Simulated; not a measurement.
**CH₆Si (singlet): correlated methods under varied settings at distance C1–H5 along a hydrogen transfer = 1.569 Å**

Aim: run CH₆Si (singlet) at one geometry under a spread of methods and options, and see what each costs and gives.

Method: the settings change from run to run; program: unnamed code, Gaussian basis.

8 further runs of the same task are left out: 6 that didn't finish, 2 set aside as unsound or not needed.

**1. The system**

The geometry derives from fragments relaxed apart (PBE0/def2-TZVP) and kept rigid, so it is no stationary point. A hydrogen atom is moved between rigid fragments.

8 atoms, charge 0, spin multiplicity 1.

Atoms are counted from 1 here; the program's logs count them from 0.

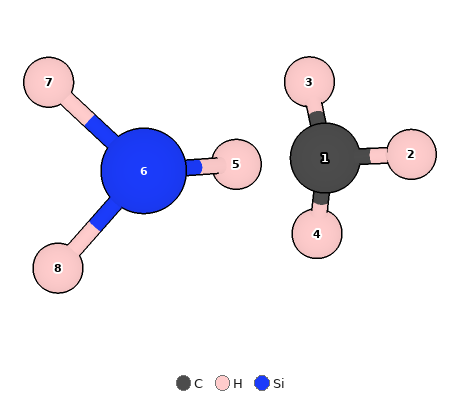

The structure; carbon dark grey, hydrogen pink, silicon blue; atoms are numbered from 1 in the order of the file.

**2. CCSDT(Q) on RHF/STO-3G**

The input, in.yaml:

```yaml
crystal:
  periodic: [false, false, false]
  atoms:
    - {symbol: C, position_ang: [-2.125350, 0.038195, -0.000001]}
    - {symbol: H, position_ang: [-2.488555, 1.065495, -0.000001]}
    - {symbol: H, position_ang: [-2.488556, -0.475456, 0.889668]}
    - {symbol: H, position_ang: [-2.488555, -0.475456, -0.889669]}
    - {symbol: H, position_ang: [-0.556350, 0.038195, 0.000000]}
    - {symbol: Si, position_ang: [1.075650, 0.038195, 0.000000]}
    - {symbol: H, position_ang: [1.687830, -0.836090, 1.090013]}
    - {symbol: H, position_ang: [1.687831, -0.836089, -1.090012]}
basis:
  gaussian: {orbitals: STO-3G}
magnetization: {spin_polarized: false}
correlation: {method: ccsdt_q, electrons: valence}
```

Launch:

```sh
$ dft run in.yaml --threads 1 --pin off --events-out ev --progress --plain --max-ram 2393MiB
```

Output:

```text
Functional definition: HF
  name "HF"
  cite "Fock, Z. Phys. 61, 126 (1930) doi:10.1007/BF01340294"
  parent pbe
  exchange = exact_x
  correlation = 0
329 factors; integrals over basis functions are off by at most 2.7e-8 eV
mean field evaluation 1: about -8877.8502 eV, gradient 1.0e1 eV
mean field evaluation 2: about -8877.8982 eV, gradient 1.0e1 eV
mean field evaluation 4: about -8878.4484 eV, gradient 1.3e0 eV
mean field evaluation 8: about -8878.4593 eV, gradient 4.8e-2 eV
mean field evaluation 16: about -8878.4240 eV, gradient 3.3e-1 eV
mean field -8878.45931825 eV, -326.2773619097 hartree, gradient 1.1e-6 eV, S^2 0.000000; 0 other end points of the search recorded, 0 dependent functions left out; unrestricted orbitals would lower it
unrestricted determinant -8879.46880425 eV, -326.3144598362 hartree, S^2 0.8419
6 core orbitals not correlated: weight in the atoms' cores, before any rotation towards them, 1.000 or more for the frozen orbitals, at most 0.000 for the correlated occupied ones
reference -8878.45931825 eV, -326.2773619097 hartree; 7, 7 occupied and 7, 7 virtual orbitals, 329 factors
second order -3.23953580 eV of doubles, -0.00000000 eV of singles
cycle   1  -4.04356940 eV  change   -8.0e-1 eV  update   1.0e-1
cycle   2  -4.65099348 eV  change   -6.1e-1 eV  update   6.0e-2
cycle   3  -4.80340093 eV  change   -1.5e-1 eV  update   2.9e-2
cycle   4  -4.85009139 eV  change   -4.7e-2 eV  update   1.7e-2
cycle   5  -4.85299668 eV  change   -2.9e-3 eV  update   4.8e-3
cycle   6  -4.85008768 eV  change    2.9e-3 eV  update   2.1e-3
cycle   7  -4.85064910 eV  change   -5.6e-4 eV  update   6.9e-4
cycle   8  -4.85118567 eV  change   -5.4e-4 eV  update   3.4e-4
cycle   9  -4.85112569 eV  change    6.0e-5 eV  update   1.7e-4
cycle  10  -4.85095122 eV  change    1.7e-4 eV  update   5.3e-5
cycle  11  -4.85097738 eV  change   -2.6e-5 eV  update   2.0e-5
cycle  12  -4.85097862 eV  change   -1.2e-6 eV  update   7.0e-6
cycle  13  -4.85098961 eV  change   -1.1e-5 eV  update   2.9e-6
cycle  14  -4.85098909 eV  change    5.2e-7 eV  update   1.2e-6
cycle  15  -4.85098777 eV  change    1.3e-6 eV  update   5.1e-7
cycle  16  -4.85098726 eV  change    5.1e-7 eV  update   2.0e-7
perturbative correction -0.00561909 eV, -0.0002064976 hartree
Total energy: -8883.31592460 eV, -326.4558389011 hartree
```

It took 0.63 s on 1 thread of Arm Neoverse V2, shared host.

From the report: correlation -4.8566 eV; T1 0.021; largest double amplitude 0.34.

**3. HF/6-31G**

in.yaml: that of step 2 with these lines changed.

```diff
@@ -12,4 +12,5 @@
 basis:
-  gaussian: {orbitals: STO-3G}
-magnetization: {spin_polarized: false}
-correlation: {method: ccsdt_q, electrons: valence}
+  gaussian: {orbitals: 6-31G}
+magnetization: {spin_polarized: true, initial_magnetization: 0}
+hamiltonian: {xc: hf}
+output: {orbitals: {seedname: orbitals}}
```

Launched as before.

Output:

```text
Functional definition: HF
  name "HF"
  cite "Fock, Z. Phys. 61, 126 (1930) doi:10.1007/BF01340294"
  parent pbe
  exchange = exact_x
  correlation = 0
459 factors; integrals over basis functions are off by at most 2.4e-4 eV
mean field evaluation 1: about -8980.0355 eV, gradient 1.2e1 eV
mean field evaluation 2: about -8980.0327 eV, gradient 1.2e1 eV
mean field evaluation 4: about -8981.1763 eV, gradient 1.4e0 eV
mean field evaluation 8: about -8981.2322 eV, gradient 2.0e-4 eV
mean field evaluation 16: about -8981.9785 eV, gradient 3.1e-4 eV
mean field evaluation 32: about -8979.5327 eV, gradient 1.4e1 eV
mean field -8981.97793835 eV, -330.0816010310 hartree, gradient 3.3e-5 eV, S^2 0.842856; 3 other end points of the search recorded, 0 dependent functions left out
reference -8981.97793835 eV, -330.0816010310 hartree; 13, 13 occupied and 21, 21 virtual orbitals, 459 factors
Total energy: -8981.97793835 eV, -330.0816010310 hartree
```

Run time: 0.45 s. Hardware: 1 thread of Arm Neoverse V2, shared host.

From the report: ⟨S²⟩ of the determinant 0.843 (pure singlet: 0.00). The determinant is far from a pure spin state, so its energy mixes those of several spin states (harmless only where they are near-degenerate, as at dissociation).

**4. CCSD on RHF/def2-mTZVP**

in.yaml: that of step 3 with these lines changed.

```diff
@@ -12,5 +12,6 @@
 basis:
-  gaussian: {orbitals: 6-31G}
-magnetization: {spin_polarized: true, initial_magnetization: 0}
-hamiltonian: {xc: hf}
-output: {orbitals: {seedname: orbitals}}
+  gaussian: {orbitals: def2-mTZVP}
+magnetization: {spin_polarized: false}
+correlation: {method: ccsd, electrons: valence}
+accuracy: high
+output: {forces: true}
```

Launched as before.

Output:

```text
Functional definition: HF
  name "HF"
  cite "Fock, Z. Phys. 61, 126 (1930) doi:10.1007/BF01340294"
  parent pbe
  exchange = exact_x
  correlation = 0
1182 factors; integrals over basis functions are off by at most 4.4e-9 eV
mean field evaluation 1: about -8980.5094 eV, gradient 2.7e1 eV
mean field evaluation 2: about -8980.5111 eV, gradient 2.7e1 eV
mean field evaluation 4: about -8983.1033 eV, gradient 2.9e0 eV
mean field evaluation 8: about -8983.2344 eV, gradient 1.4e-1 eV
mean field evaluation 16: about -8982.1411 eV, gradient 1.9e1 eV
mean field -8983.23486691 eV, -330.1277923038 hartree, gradient 1.2e-8 eV, S^2 0.000000; 0 other end points of the search recorded, 0 dependent functions left out; unrestricted orbitals would lower it
mean field evaluation 32: about -8983.9611 eV, gradient 2.1e0 eV
6 core orbitals not correlated: weight in the atoms' cores, before any rotation towards them, 1.000 or more for the frozen orbitals, at most 0.000 for the correlated occupied ones
reference -8983.23486691 eV, -330.1277923038 hartree; 7, 7 occupied and 46, 46 virtual orbitals, 1182 factors
second order -6.33236613 eV of doubles, -0.00000000 eV of singles
cycle   1  -7.02116637 eV  change   -6.9e-1 eV  update   1.0e-1
cycle   2  -7.42330921 eV  change   -4.0e-1 eV  update   4.6e-2
cycle   3  -7.57003812 eV  change   -1.5e-1 eV  update   3.0e-2
cycle   4  -7.57664545 eV  change   -6.6e-3 eV  update   1.4e-2
cycle   5  -7.57967981 eV  change   -3.0e-3 eV  update   7.2e-3
cycle   6  -7.57823909 eV  change    1.4e-3 eV  update   3.4e-3
cycle   7  -7.57809853 eV  change    1.4e-4 eV  update   1.5e-3
cycle   8  -7.57851676 eV  change   -4.2e-4 eV  update   6.6e-4
cycle   9  -7.57849742 eV  change    1.9e-5 eV  update   2.5e-4
cycle  10  -7.57839757 eV  change    1.0e-4 eV  update   7.2e-5
cycle  11  -7.57842117 eV  change   -2.4e-5 eV  update   2.6e-5
cycle  12  -7.57841569 eV  change    5.5e-6 eV  update   1.1e-5
cycle  13  -7.57842413 eV  change   -8.4e-6 eV  update   3.8e-6
cycle  14  -7.57842293 eV  change    1.2e-6 eV  update   1.1e-6
cycle  15  -7.57842188 eV  change    1.0e-6 eV  update   3.4e-7
cycle  16  -7.57842169 eV  change    1.9e-7 eV  update   1.1e-7
cycle  17  -7.57842172 eV  change   -2.7e-8 eV  update   6.1e-8
cycle  18  -7.57842172 eV  change   -4.5e-9 eV  update   3.8e-8
cycle  19  -7.57842153 eV  change    1.9e-7 eV  update   2.1e-7
cycle  20  -7.57842143 eV  change    1.0e-7 eV  update   1.1e-7
cycle  21  -7.57842130 eV  change    1.2e-7 eV  update   5.3e-8
cycle  22  -7.57842127 eV  change    2.7e-8 eV  update   1.9e-8
cycle  23  -7.57842127 eV  change    9.2e-9 eV  update   8.2e-9
cycle  24  -7.57842126 eV  change    2.0e-9 eV  update   2.6e-9
cycle  25  -7.57842126 eV  change   9.0e-10 eV  update  9.3e-10
the calculation of the forces begins
Total energy: -8990.81328818 eV, -330.4062941484 hartree
Atom 0 at    -2.125350     0.038195    -0.000001 Å, force     0.699894    -0.558063     0.000000 eV/Å
Atom 1 at    -2.488555     1.065495    -0.000001 Å, force     0.700575     0.199293    -0.000000 eV/Å
Atom 2 at    -2.488556    -0.475456     0.889668 Å, force     0.415929    -0.080584     0.097822 eV/Å
Atom 3 at    -2.488555    -0.475456    -0.889669 Å, force     0.415929    -0.080584    -0.097822 eV/Å
Atom 4 at    -0.556350     0.038195     0.000000 Å, force    -3.253225     0.453465    -0.000000 eV/Å
Atom 5 at     1.075650     0.038195     0.000000 Å, force     1.792485    -0.025960     0.000000 eV/Å
Atom 6 at     1.687830    -0.836090     1.090013 Å, force    -0.385793     0.046216     0.144842 eV/Å
Atom 7 at     1.687831    -0.836089    -1.090012 Å, force    -0.385793     0.046216    -0.144842 eV/Å
Dipole moment:    -0.274203     0.025069    -0.000000 e Å
```

Run time: 8 s. Hardware: 1 thread of Arm Neoverse V2, shared host; peak memory 0.25 GiB.

From the report: correlation -7.5784 eV; T1 0.028; largest double amplitude 0.20.

**5. NEVPT2(4,5)/STO-3G**

in.yaml: that of step 4 with these lines changed.

```diff
@@ -12,6 +12,3 @@
 basis:
-  gaussian: {orbitals: def2-mTZVP}
-magnetization: {spin_polarized: false}
-correlation: {method: ccsd, electrons: valence}
-accuracy: high
-output: {forces: true}
+  gaussian: {orbitals: STO-3G}
+correlation: {method: sc_nevpt2, electrons: outside_noble_gas, active_space: {window: {electrons: 4, orbitals: 5}}}
```

Launched as before.

Output:

```text
Functional definition: HF
  name "HF"
  cite "Fock, Z. Phys. 61, 126 (1930) doi:10.1007/BF01340294"
  parent pbe
  exchange = exact_x
  correlation = 0
236 factors; integrals over basis functions are off by at most 4.0e-5 eV
mean field evaluation 1: about -8877.8462 eV, gradient 1.0e1 eV
mean field evaluation 2: about -8877.8980 eV, gradient 1.0e1 eV
mean field evaluation 4: about -8878.4483 eV, gradient 1.3e0 eV
mean field evaluation 8: about -8878.4592 eV, gradient 4.9e-2 eV
mean field -8878.45918418 eV, -326.2773569830 hartree, gradient 1.0e-6 eV, S^2 0.000000; 0 other end points of the search recorded, 0 dependent functions left out; unrestricted orbitals would lower it
reference -8878.45918418 eV, -326.2773569830 hartree; 13, 13 occupied and 7, 7 virtual orbitals, 236 factors
state -8880.29789545 eV, -326.3449283756 hartree
state -8880.29789545 eV, -326.3449283756 hartree; corrected -8882.38976051 eV, -326.4218029987 hartree
state -8880.27407024 eV, -326.3440528155 hartree
state -8880.27407024 eV, -326.3440528155 hartree; corrected -8882.33213728 eV, -326.4196853842 hartree
state -8880.29789545 eV, -326.3449283756 hartree; corrected -8882.38976051 eV, -326.4218029987 hartree
Total energy: -8882.38976051 eV, -326.4218029987 hartree
```

Run time: 0.63 s. Hardware: 1 thread of Arm Neoverse V2, shared host.

From the report: 100 determinants; active occupations 1.97, 1.75, 0.25, 0.03, 0.00.

**6. CCSD(T) on RHF/6-31G**

in.yaml: that of step 5 with these lines changed.

```diff
@@ -12,3 +12,4 @@
 basis:
-  gaussian: {orbitals: STO-3G}
-correlation: {method: sc_nevpt2, electrons: outside_noble_gas, active_space: {window: {electrons: 4, orbitals: 5}}}
+  gaussian: {orbitals: 6-31G}
+magnetization: {spin_polarized: false}
+correlation: {method: ccsd_t, electrons: valence}
```

Same command.

Output:

```text
Functional definition: HF
  name "HF"
  cite "Fock, Z. Phys. 61, 126 (1930) doi:10.1007/BF01340294"
  parent pbe
  exchange = exact_x
  correlation = 0
459 factors; integrals over basis functions are off by at most 2.4e-4 eV
mean field evaluation 1: about -8980.0355 eV, gradient 1.7e1 eV
mean field evaluation 2: about -8980.0327 eV, gradient 1.7e1 eV
mean field evaluation 4: about -8981.1763 eV, gradient 2.0e0 eV
mean field evaluation 8: about -8981.2322 eV, gradient 2.6e-4 eV
mean field evaluation 16: about -8981.1802 eV, gradient 2.0e0 eV
mean field -8981.23188543 eV, -330.0541840919 hartree, gradient 2.1e-6 eV, S^2 0.000000; 1 other end points of the search recorded, 0 dependent functions left out; unrestricted orbitals would lower it
mean field evaluation 32: about -8981.9780 eV, gradient 9.8e-2 eV
6 core orbitals not correlated: weight in the atoms' cores, before any rotation towards them, 1.000 or more for the frozen orbitals, at most 0.000 for the correlated occupied ones
reference -8981.23188543 eV, -330.0541840919 hartree; 7, 7 occupied and 21, 21 virtual orbitals, 459 factors
second order -4.48943888 eV of doubles, -0.00000000 eV of singles
cycle   1  -5.14211245 eV  change   -6.5e-1 eV  update   9.5e-2
cycle   2  -5.53680400 eV  change   -3.9e-1 eV  update   4.9e-2
cycle   3  -5.66762966 eV  change   -1.3e-1 eV  update   2.8e-2
cycle   4  -5.68163785 eV  change   -1.4e-2 eV  update   1.4e-2
cycle   5  -5.68413475 eV  change   -2.5e-3 eV  update   6.2e-3
cycle   6  -5.68219523 eV  change    1.9e-3 eV  update   2.6e-3
cycle   7  -5.68227552 eV  change   -8.0e-5 eV  update   1.2e-3
cycle   8  -5.68253850 eV  change   -2.6e-4 eV  update   5.0e-4
cycle   9  -5.68250906 eV  change    2.9e-5 eV  update   1.8e-4
cycle  10  -5.68250554 eV  change    3.5e-6 eV  update   5.0e-5
cycle  11  -5.68251202 eV  change   -6.5e-6 eV  update   1.7e-5
perturbative correction -0.17832857 eV, -0.0065534542 hartree
Total energy: -8987.09272602 eV, -330.2695660110 hartree
```

Run time: 0.45 s. Hardware: 1 thread of Arm Neoverse V2, shared host.

From the report: correlation -5.8608 eV; T1 0.026; largest double amplitude 0.24.

(Part 1 of 2 ends here.)
